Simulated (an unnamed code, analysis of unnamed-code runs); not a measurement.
## ScOF (P2_1/c): V_F, q = 0

Aim: the structure, spin and electronic states of V_F in ScOF (P2_1/c) with charge 0. The model is a cell of 144 host atoms with 1 F taken out.

Calculated with the unnamed code; plane-wave PAW DFT, PBEsol; relaxation and single points of a defect supercell.

## 1. The starting structure

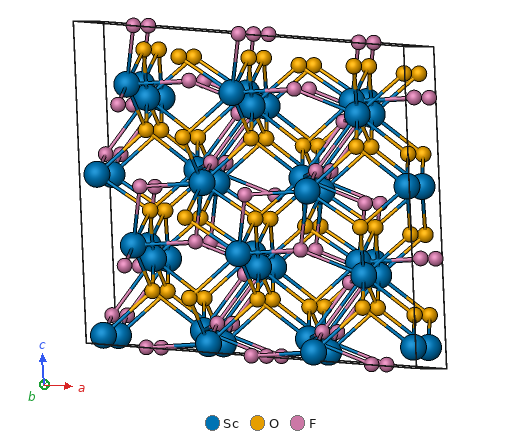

Start, viewed slightly off an axis; scandium blue, oxygen orange, fluorine pink. Bonds to atoms that aren't drawn are left out. Some periodic images of atoms are drawn too.

The cell holds 143 atoms: 48 Sc, 48 O and 47 F. Cell: a = 11.511 Å, b = 14.536 Å, c = 10.427 Å, α = 82.9°, β = 98.9°, γ = 108.7°. It derives from ScOF (space group P2_1/c). Nearest the centre at fractional (0.423, 0.452, 0.330): Sc8 at 2.12 Å, Sc10 at 2.19 Å, Sc73 at 2.26 Å, O87 at 2.54 Å, F103 at 2.56 Å, F34 at 2.72 Å, F70 at 2.72 Å, F27 at 2.76 Å.

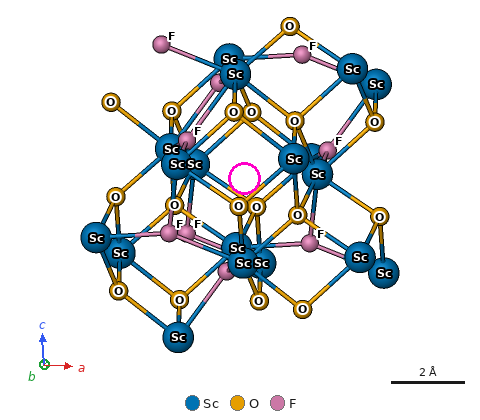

The atoms within 5 Å of the centre. A ring marks the centre wherever it is empty.

Screening for the image-charge correction: ε∞ = principal values (3.32, 3.97, 4.06), ε0 = principal values (9.11, 14.46, 15.47), from a response run on this crystal (DFPT, PBEsol) at that run's own cell.

The cell's shortest repeat is 10.4 Å.

The total moment is held at 1 μB.

## 2. Relaxation, PBEsol

Each atom starts 0.08 Å or so off its site in a random direction. Forces are taken at the zone centre alone. The electron count is odd, so at least one spin is unpaired; this run locks the moment at 1 μB.

Input file q0_M1.relax_smeared/input.yaml:

```yaml
crystal:
  lattice:
    - [10.30752579, 5.12448978, -0.01116174]
    - [-5.15376289, 5.12448978, 0.00558087]
    - [-0.8992495, 0.0, 5.13529377]
  atoms:
    - { symbol: Sc, position: [0.0545831, 0.41743748, 0.28803466] }
    - { symbol: Sc, position: [0.38791643, 0.08410415, 0.28803466] }
    - { symbol: Sc, position: [0.72124977, 0.75077082, 0.28803466] }
    - { symbol: Sc, position: [0.09343062, 0.87858996, 0.21196534] }
    - { symbol: Sc, position: [0.42676395, 0.54525663, 0.21196534] }
    - { symbol: Sc, position: [0.76009729, 0.2119233, 0.21196534] }
    - { symbol: Sc, position: [0.27875023, 0.24922918, 0.71196534] }
    - { symbol: Sc, position: [0.61208357, 0.91589585, 0.71196534] }
    - { symbol: Sc, position: [0.9454169, 0.58256252, 0.71196534] }
    - { symbol: Sc, position: [0.23990271, 0.7880767, 0.78803466] }
    - { symbol: Sc, position: [0.57323605, 0.45474337, 0.78803466] }
    - { symbol: Sc, position: [0.90656938, 0.12141004, 0.78803466] }
    - { symbol: O, position: [0.09663584, 0.6495708, 0.01194354] }
    - { symbol: O, position: [0.42996917, 0.31623747, 0.01194354] }
    - { symbol: O, position: [0.76330251, 0.98290413, 0.01194354] }
    - { symbol: O, position: [0.23416859, 0.01203805, 0.48805646] }
    - { symbol: O, position: [0.56750192, 0.67870472, 0.48805646] }
    - { symbol: O, position: [0.90083525, 0.34537139, 0.48805646] }
    - { symbol: O, position: [0.23669749, 0.01709587, 0.98805646] }
    - { symbol: O, position: [0.57003083, 0.68376253, 0.98805646] }
    - { symbol: O, position: [0.90336416, 0.3504292, 0.98805646] }
    - { symbol: O, position: [0.09916475, 0.65462861, 0.51194354] }
    - { symbol: O, position: [0.43249808, 0.32129528, 0.51194354] }
    - { symbol: O, position: [0.76583141, 0.98796195, 0.51194354] }
    - { symbol: F, position: [0.08999851, 0.23726366, 0.65905992] }
    - { symbol: F, position: [0.42333184, 0.90393033, 0.65905992] }
    - { symbol: F, position: [0.75666518, 0.570597, 0.65905992] }
    - { symbol: F, position: [0.29484294, 0.53241923, 0.84094008] }
    - { symbol: F, position: [0.62817627, 0.1990859, 0.84094008] }
    - { symbol: F, position: [0.9615096, 0.86575257, 0.84094008] }
    - { symbol: F, position: [0.24333482, 0.429403, 0.34094008] }
    - { symbol: F, position: [0.57666816, 0.09606967, 0.34094008] }
    - { symbol: F, position: [0.91000149, 0.76273634, 0.34094008] }
    - { symbol: F, position: [0.0384904, 0.13424743, 0.15905992] }
    - { symbol: F, position: [0.37182373, 0.8009141, 0.15905992] }
    - { symbol: F, position: [0.70515706, 0.46758077, 0.15905992] }
  supercell: [1, 2, 2]
  defects: [{ vacancy: 25 }]
basis:
  ecutwfc: 420
  xc_grid: 2
hamiltonian:
  xc: pbesol
kpoints:
  mp_grid: { grid: [1, 1, 1] }
magnetization:
  spin_polarized: true
  initial_magnetization: 1
  spin_locking: { lock_magnetization: hard }
scf:
  occupations: { method: fermi_dirac, width: 0.01 }
  max_iter: 80
output:
  forces: true
  charged_corrections:
    epsilon: [[3.33, 0.0, -0.09], [0.0, 4.06, 0.0], [-0.09, 0.0, 3.96]]
    static_epsilon: [[9.23, 0.0, -0.78], [0.0, 15.47, 0.0], [-0.78, 0.0, 14.34]]
relax:
  f_tol: 0.01
  max_steps: 80
  random_displacement: { amplitude: 0.08, seed: 7 }
checkpoint:
  write: "../q0_M1.relax_smeared.run"
  compress: false
  write_wavefunctions: true
  write_every: 100000
```

Run with:

```
$ dft run input.yaml --threads 4 --pin off --max-ram 15073MiB --backend cpu --events-out ev --progress --plain --runs-dir out
```

Numbers of over 12 decimals in the logs are rounded to 6 here.

The log of the run:

```text
[... repeated set-up lines and file paths are left out, and long positions are rounded to six places ...]
Engine: dft, aarch64-unknown-linux-gnu
Pseudopotentials: kind: paw
Pseudopotential: Sc, paw, valence charge 11, recommended cutoff 420 eV (normal), Sc.paw
Pseudopotential: O, paw, valence charge 6, recommended cutoff 420 eV (normal), O.paw
Pseudopotential: F, paw, valence charge 7, recommended cutoff 420 eV (normal), F.paw
Functional definition: PBEsol
  exchange = pbesol_x
  correlation = pbesol_c
Crystal: 143 atoms, lattice volume = 1627.194 Å³
Basis set: ecut = 420 eV, 31801 PW (Γ), exchange–correlation on 160×200×144 points (8 copies of the dense FFT grid, shifted against one another)
Bands: 716, of which v1, the nominal top of the filled ones, is band 573 counted from 1 (572 counted from 0)
Symmetry: 1 space group operations
k-points: 1
Non-local potential: Sc, projectors of the file, l = 0: 3, l = 1: 2, l = 2: 3, l = 3: 1
Non-local potential: O, projectors of the file, l = 0: 2, l = 1: 2, l = 2: 1
Non-local potential: F, projectors of the file, l = 0: 2, l = 1: 2, l = 2: 1
PAW form: soft (Blöchl's): semilocal exchange-correlation on the pseudo side does not see the compensation charge
PAW frozen core: Sc, regenerated for the run's functional, and the local potential with it (the file was generated under x = pbe(κ = 0.804, μ = 0.219515), c = pbe(β = 0.066725))
PAW frozen core: O, regenerated for the run's functional, and the local potential with it (the file was generated under x = pbe(κ = 0.804, μ = 0.219515), c = pbe(β = 0.066725))
PAW frozen core: F, regenerated for the run's functional, and the local potential with it (the file was generated under x = pbe(κ = 0.804, μ = 0.219515), c = pbe(β = 0.066725))
PAW one-centre angular grid: Sc, 590 points (default); XC on 64 Gauss nodes
PAW one-centre angular grid: O, 110 points (default); XC on 64 Gauss nodes
PAW one-centre angular grid: F, 110 points (default); XC on 64 Gauss nodes
Initial density: superposition of atomic densities (chi_scale 0.1, normalization cell, long waves kept (reshape's long-wave potential 0.49 eV rms))
Starting moments: Σ|m| = 1 μB on 143 of 143 sites
Initial wavefunctions: pseudopotential atomic-orbital guess
Functional: x = pbesol(κ = 0.804, μ = 0.123457), c = pbesol(β = 0.046)
SCF iter   1: F=—  HF=-166458.212436 eV  |F-HF|=—  |Δ(HF+E_count)|=         —  Δρ=1.83e-1 (↑1.83e-1 ↓1.83e-1)  dr2=3.63e3  dr2_m=2.06e-2  M=1.000 μB ∫|m|=1.015 μB  β_m=0.30  ethr=3.10e-3  ⟨swp⟩=6.0  Hψ=4708  notcnv=0  defer=196
preconditioner: auto → Kerker (q_TF=auto, 2.573 Å⁻¹)  [metal: Δε(μ)=0.017 eV  Ē_g=9.980 eV  σ=0.010 eV  W_gap=0.39  n_scr=466 (ndim 8)  ℏωp=25.4 eV  f_vac=0.000  D(μ)=61.90/eV (n_scr^D=488)]
spin=Collinear: Kerker preconditioning applied to the charge; magnetization (m = ρ↑ − ρ↓) channel mixes plain (no charge-response kernel on spin).
SCF iter   2: F=—  HF=-166228.026715 eV  |F-HF|=—  |Δ(HF+E_count)|=    2.30e2  Δρ=4.36e-2 (↑4.32e-2 ↓4.36e-2)  dr2=1.81e2  dr2_m=3.80e-2  M=1.000 μB ∫|m|=1.040 μB  β_m=0.29  ethr=3.10e-3  ⟨swp⟩=4.0  Hψ=3681  notcnv=0  defer=242
SCF iter   3: F=—  HF=-166200.871476 eV  |F-HF|=—  |Δ(HF+E_count)|=    2.72e1  Δρ=2.65e-2 (↑2.59e-2 ↓2.65e-2)  dr2=8.56e1  dr2_m=3.77e-2  M=1.000 μB ∫|m|=1.045 μB  β_m=0.54  ethr=3.10e-3  ⟨swp⟩=2.5  Hψ=2731  notcnv=0  defer=256
SCF iter   4: F=—  HF=-166182.492557 eV  |F-HF|=—  |Δ(HF+E_count)|=    1.84e1  Δρ=1.44e-2 (↑1.43e-2 ↓1.44e-2)  dr2=3.60e1  dr2_m=1.12e-2  M=1.000 μB ∫|m|=1.064 μB  β_m=0.54  ethr=3.10e-3  ⟨swp⟩=3.5  Hψ=2784  notcnv=0  defer=265
SCF iter   5: F=—  HF=-166172.995226 eV  |F-HF|=—  |Δ(HF+E_count)|=    9.50e0  Δρ=7.36e-3 (↑7.36e-3 ↓6.92e-3)  dr2=8.01e0  dr2_m=2.21e-2  M=1.000 μB ∫|m|=1.184 μB  β_m=0.67  ethr=3.10e-3  ⟨swp⟩=3.5  Hψ=2275  notcnv=0  defer=274
SCF iter   6: F=—  HF=-166171.510930 eV  |F-HF|=—  |Δ(HF+E_count)|=    1.48e0  Δρ=5.19e-3 (↑5.04e-3 ↓5.19e-3)  dr2=3.27e0  dr2_m=3.32e-3  M=1.000 μB ∫|m|=1.079 μB  β_m=0.73  ethr=7.00e-4  ⟨swp⟩=4.0  Hψ=1671  notcnv=0  defer=275
SCF iter   7: F=—  HF=-166171.009491 eV  |F-HF|=—  |Δ(HF+E_count)|=   5.01e-1  Δρ=3.32e-3 (↑3.22e-3 ↓3.32e-3)  dr2=1.46e0  dr2_m=3.84e-4  M=1.000 μB ∫|m|=1.062 μB  β_m=0.77  ethr=2.85e-4  ⟨swp⟩=4.5  Hψ=1305  notcnv=0  defer=275
SCF iter   8: F=—  HF=-166170.786382 eV  |F-HF|=—  |Δ(HF+E_count)|=   2.23e-1  Δρ=2.17e-3 (↑2.10e-3 ↓2.17e-3)  dr2=6.13e-1  dr2_m=1.17e-4  M=1.000 μB ∫|m|=1.047 μB  β_m=0.76  ethr=1.27e-4  ⟨swp⟩=3.5  Hψ=1672  notcnv=0  defer=274
SCF iter   9: F=—  HF=-166170.663094 eV  |F-HF|=—  |Δ(HF+E_count)|=   1.23e-1  Δρ=1.12e-3 (↑1.10e-3 ↓1.12e-3)  dr2=1.66e-1  dr2_m=1.73e-5  M=1.000 μB ∫|m|=1.043 μB  β_m=0.70  ethr=5.36e-5  ⟨swp⟩=6.0  Hψ=1692  notcnv=0  defer=274
SCF iter  10: F=—  HF=-166170.613093 eV  |F-HF|=—  |Δ(HF+E_count)|=   5.00e-2  Δρ=2.63e-4 (↑2.63e-4 ↓2.59e-4)  dr2=4.61e-3  dr2_m=3.05e-5  M=1.000 μB ∫|m|=1.036 μB  β_m=0.74  ethr=1.45e-5  ⟨swp⟩=6.5  Hψ=2363  notcnv=0  defer=276
SCF iter  11: F=—  HF=-166170.613757 eV  |F-HF|=—  |Δ(HF+E_count)|=   6.64e-4  Δρ=1.16e-4 (↑1.16e-4 ↓1.12e-4)  dr2=8.16e-4  dr2_m=9.54e-6  M=1.000 μB ∫|m|=1.034 μB  β_m=0.74  ethr=4.02e-7  ⟨swp⟩=6.0  Hψ=2186  notcnv=0  defer=270
SCF iter  12: F=—  HF=-166170.613532 eV  |F-HF|=—  |Δ(HF+E_count)|=   2.25e-4  Δρ=4.96e-5 (↑4.96e-5 ↓4.76e-5)  dr2=1.40e-4  dr2_m=9.08e-7  M=1.000 μB ∫|m|=1.035 μB  β_m=0.75  ethr=7.13e-8  ⟨swp⟩=2.5  Hψ=2204  notcnv=0  defer=270
SCF iter  13: F=—  HF=-166170.613584 eV  |F-HF|=—  |Δ(HF+E_count)|=   5.22e-5  Δρ=2.48e-5 (↑2.43e-5 ↓2.48e-5)  dr2=3.52e-5  dr2_m=1.14e-7  M=1.000 μB ∫|m|=1.035 μB  β_m=0.75  ethr=1.23e-8  ⟨swp⟩=2.5  Hψ=2220  notcnv=0  defer=270
SCF iter  14: F=—  HF=-166170.613598 eV  |F-HF|=—  |Δ(HF+E_count)|=   1.39e-5  Δρ=1.06e-5 (↑1.03e-5 ↓1.06e-5)  dr2=7.60e-6  dr2_m=2.82e-8  M=1.000 μB ∫|m|=1.035 μB  β_m=0.72  ethr=3.07e-9  ⟨swp⟩=2.5  Hψ=1860  notcnv=0  defer=270
SCF iter  15: F=-166170.613600 eV  HF=-166170.613600 eV  |F-HF|=1.43e-7  |Δ(HF+E_count)|=   1.37e-6  Δρ=3.65e-6 (↑3.56e-6 ↓3.65e-6)  dr2=8.47e-7  dr2_m=1.31e-8  M=1.000 μB ∫|m|=1.035 μB  ethr=2.18e-10  ⟨swp⟩=3.5  Hψ=3257  notcnv=0
SCF 1 converged in 15 iterations: F = -166170.613600 eV  dr2 = 8.47e-7
  greatest PAW one-centre occupation: 0.998 electrons in one spin orbital (limit 2), on the Sc atom at site 71 (counted from 0), in its partial waves of l = 0
relax step   1: F+E_penalty+E_count = -166170.61359993 eV  Δ(F+E_penalty+E_count) = +0.000e0 eV  max|allowed force component| = 2.428e0 eV/Å  Δτ_max = 0.0000 Å  (15 SCF iters, dr2 threshold 2.50e-6 eV, accepted)
[... the SCF cycles and remarks between the steps are left out from here to the last step ...]
relax step   2: F+E_penalty+E_count = -166175.32751455 eV  Δ(F+E_penalty+E_count) = -4.714e0 eV  max|allowed force component| = 8.470e-1 eV/Å  Δτ_max = 0.1350 Å  (7 SCF iters, dr2 threshold 1.00e-4 eV, accepted)
relax step   3: F+E_penalty+E_count = -166176.61666027 eV  Δ(F+E_penalty+E_count) = -1.289e0 eV  max|allowed force component| = 1.097e-1 eV/Å  Δτ_max = 0.0980 Å  (7 SCF iters, dr2 threshold 4.48e-5 eV, accepted)
relax step   4: F+E_penalty+E_count = -166176.62782103 eV  Δ(F+E_penalty+E_count) = -1.116e-2 eV  max|allowed force component| = 2.924e-2 eV/Å  Δτ_max = 0.0325 Å  (7 SCF iters, dr2 threshold 7.52e-7 eV, accepted)
SCF iter   1: F=—  HF=-166176.629085 eV  |F-HF|=—  |Δ(HF+E_count)|=         —  Δρ=1.64e-4 (↑1.64e-4 ↓1.60e-4)  dr2=9.38e-4  dr2_m=2.60e-6  M=1.000 μB ∫|m|=1.032 μB  β_m=0.30  ethr=7.82e-7  ⟨swp⟩=4.5  Hψ=3105  notcnv=0  defer=264
SCF iter   2: F=—  HF=-166176.628895 eV  |F-HF|=—  |Δ(HF+E_count)|=   1.90e-4  Δρ=1.09e-4 (↑1.09e-4 ↓1.06e-4)  dr2=4.15e-4  dr2_m=1.23e-6  M=1.000 μB ∫|m|=1.032 μB  β_m=0.58  ethr=8.19e-8  ⟨swp⟩=1.0  Hψ=1648  notcnv=0  defer=264
SCF iter   3: F=—  HF=-166176.628742 eV  |F-HF|=—  |Δ(HF+E_count)|=   1.53e-4  Δρ=1.79e-5 (↑1.79e-5 ↓1.79e-5)  dr2=1.34e-5  dr2_m=2.84e-8  M=1.000 μB ∫|m|=1.032 μB  β_m=0.59  ethr=3.63e-8  ⟨swp⟩=2.0  Hψ=1945  notcnv=0  defer=264
SCF iter   4: F=—  HF=-166176.628317 eV  |F-HF|=—  |Δ(HF+E_count)|=   4.25e-4  Δρ=7.61e-6 (↑7.61e-6 ↓7.58e-6)  dr2=2.35e-6  dr2_m=4.39e-9  M=1.000 μB ∫|m|=1.032 μB  β_m=0.67  ethr=1.17e-9  ⟨swp⟩=2.5  Hψ=1836  notcnv=0  defer=264
SCF iter   5: F=—  HF=-166176.628317 eV  |F-HF|=—  |Δ(HF+E_count)|=   1.67e-8  Δρ=2.13e-6 (↑2.13e-6 ↓2.10e-6)  dr2=2.81e-7  dr2_m=7.14e-10  M=1.000 μB ∫|m|=1.032 μB  β_m=0.72  ethr=2.06e-10  ⟨swp⟩=2.0  Hψ=1829  notcnv=0  defer=264
SCF iter   6: F=-166176.628317 eV  HF=-166176.628317 eV  |F-HF|=6.52e-9  |Δ(HF+E_count)|=   2.26e-8  Δρ=8.50e-7 (↑8.45e-7 ↓8.50e-7)  dr2=4.26e-8  dr2_m=5.33e-11  M=1.000 μB ∫|m|=1.032 μB  ethr=8.73e-12  ⟨swp⟩=4.5  Hψ=3391  notcnv=0
SCF 5 converged in 6 iterations: F = -166176.628317 eV  dr2 = 4.26e-8
relax step   5: F+E_penalty+E_count = -166176.62831681 eV  Δ(F+E_penalty+E_count) = -4.958e-4 eV  max|allowed force component| = 7.402e-3 eV/Å  Δτ_max = 0.0061 Å  (6 SCF iters, accepted)
NSCF: frozen V_eff on 1 k-points
the band table was solved once a step of the walk had ended and its energy, with any forces and stress, was formed, with the checks that follow a solve (5351 applications of the Hamiltonian). They found nothing against the state; [...]
SCF converged after 6 iterations
Stability checked in part: among states of this total moment the steps that led to this state did not find it unstable. No probe was made; neither looks for a lower state of another moment (fixed_total_moment; see scf.lower_state_search)
Magnetization: 1.0000 μB (573.0000 up, 572.0000 down)
Absolute magnetization: 1.0339 μB (∫|ρ↑−ρ↓|, with the PAW one-centre terms)
Spin contamination: 0.0012 ħ² per cell (⟨S²⟩ above its minimum at these occupations)
Per-site moments (μB) at R_I (Å): [(3.65380924575818e-5, 0.850429), (3.303269393201166e-6, 0.849711), (0.000855923, 0.849833), [... 140 left out ...]
Free energy (F): -166176.628317 eV
Harris-Foulkes:  -166176.628317 eV  (|F-HF|=6.52e-9)
Internal energy: -166176.628317 eV  (E = F + TS)
E sigma→0 (E₀):  -166176.628317 eV
Fermi energy:    11.406019 (↑ 11.425447, ↓ 9.629640) eV
--- Per-component energies (eV) ---
  E_band       = -8500.856785
  E_kinetic    = 30800.291454
  E_local      = -78634.230061  (includes V_loc(G=0)·N_el)
  E_nonlocal   = 9589.820089
  E_hartree    = 27799.098000
  E_xc         = -12274.899871
  E_vxc        = -15587.944778  (∫ρ·V_xc dr)
  E_paw        = -61089.628653  (= ΣΔE_a)
  E_vpaw       = -10267.204676  (= ΣTr[D̂ρ^β])
  E_aug_tail   = 0.215530  (compensation charges beyond the density's cutoff)
  E_ewald      = -82377.176630
  E_core_change = 9.881825  (= ΣΔE_core)
  E_smearing   = -0.000000  (= −TS)
  E_closure    = -0.000000  (closes the sum)
  Σ components = -166176.628317   (vs F -166176.628317, Δ=0.00e0)
--- Forces (eV/Å), atoms counted from 1 ---
  atom   1  Sc    -0.00196692     0.00123339     0.00164649
  atom   2  Sc     0.00344090    -0.00050410     0.00212648
  [... 5 atoms left out ...]
  atom   8  Sc    -0.00740291     0.00043505    -0.00136067
  [... 1 atom left out ...]
  atom  10  Sc    -0.00001266     0.00628167    -0.00146076
  [... 9 atoms left out ...]
  atom  20  O      0.00190215    -0.00176560     0.00164527
  [... 6 atoms left out ...]
  atom  27  F      0.00190838    -0.00141307    -0.00047411
  [... 6 atoms left out ...]
  atom  34  F      0.00041805    -0.00235107    -0.00235074
  [... 35 atoms left out ...]
  atom  70  F      0.00100209    -0.00142804     0.00252374
  [... 2 atoms left out ...]
  atom  73  Sc     0.00006259     0.00049194     0.00535471
  [... 13 atoms left out ...]
  atom  87  O     -0.00486394    -0.00317864    -0.00281471
  [... 12 atoms left out ...]
  atom 100  F      0.00209887     0.00030927     0.00090531
  [... 2 atoms left out ...]
  atom 103  F      0.00203040     0.00093493    -0.00049970
  [... 40 atoms left out ...]
  max |Σ_I F_I| component: 8.69e-5 eV/Å
--- Band table (eV) ---
  k-point 0 ↑: bands = ["-39.5694", "-39.5641", "-39.5570", "-39.5550", [... 708 left out ...] "14.0060", "14.0231", "14.0423", "14.0706"]
  k-point 0 ↓: bands = ["-39.5684", "-39.5613", "-39.5564", "-39.5540", [... 708 left out ...] "14.0222", "14.0331", "14.0454", "14.0795"]
--- Relaxed structure (5 steps of the walk, 5 accepted, 0 SCFs on fresh bases) ---
  F+E_penalty+E_count = -166176.62831681 eV   max|allowed force component| = 7.402e-3 eV/Å
  atoms:
    - { symbol: Sc, position: [0.054370, 0.208587, 0.144680] }
    - { symbol: Sc, position: [0.388025, 0.042224, 0.144090] }
    [... 5 atoms left out ...]
    - { symbol: Sc, position: [0.613745, 0.458596, 0.355883] }
    [... 1 atom left out ...]
    - { symbol: Sc, position: [0.237927, 0.392830, 0.395852] }
    [... 9 atoms left out ...]
    - { symbol: O, position: [0.569315, 0.342634, 0.493755] }
    [... 6 atoms left out ...]
    - { symbol: F, position: [0.296596, 0.267495, 0.418610] }
    [... 6 atoms left out ...]
    - { symbol: F, position: [0.372003, 0.400737, 0.081265] }
    [... 35 atoms left out ...]
    - { symbol: F, position: [0.373166, 0.401365, 0.577275] }
    [... 2 atoms left out ...]
    - { symbol: Sc, position: [0.389753, 0.542890, 0.141944] }
    [... 13 atoms left out ...]
    - { symbol: O, position: [0.240500, 0.502757, 0.246268] }
    [... 12 atoms left out ...]
    - { symbol: F, position: [0.626262, 0.598298, 0.421529] }
    [... 2 atoms left out ...]
    - { symbol: F, position: [0.576162, 0.546394, 0.173753] }
    [... 40 atoms left out ...]
```

The job ended after 7.7 min (4 threads of Arm Neoverse V1, shared host; peak memory 6.5 GiB).

[end of part 1 of 2]

[Logs are printed without paths, hosts, clocks, repeated set-up lines and the standing remarks that a program may print on its own settings, such as how far it seeks lower states.]

[Hosts, paths, dates, database ids (printed as entryN), source tags and the programs' standing remarks are cut or masked in the printed files.]

[A defect's name tells the site on which it was built; relaxed atoms can leave that site.]

[For some hosts the program warned that the k-mesh of the response run may be too coarse for force constants and the static dielectric constant; such warnings are not shown here.]
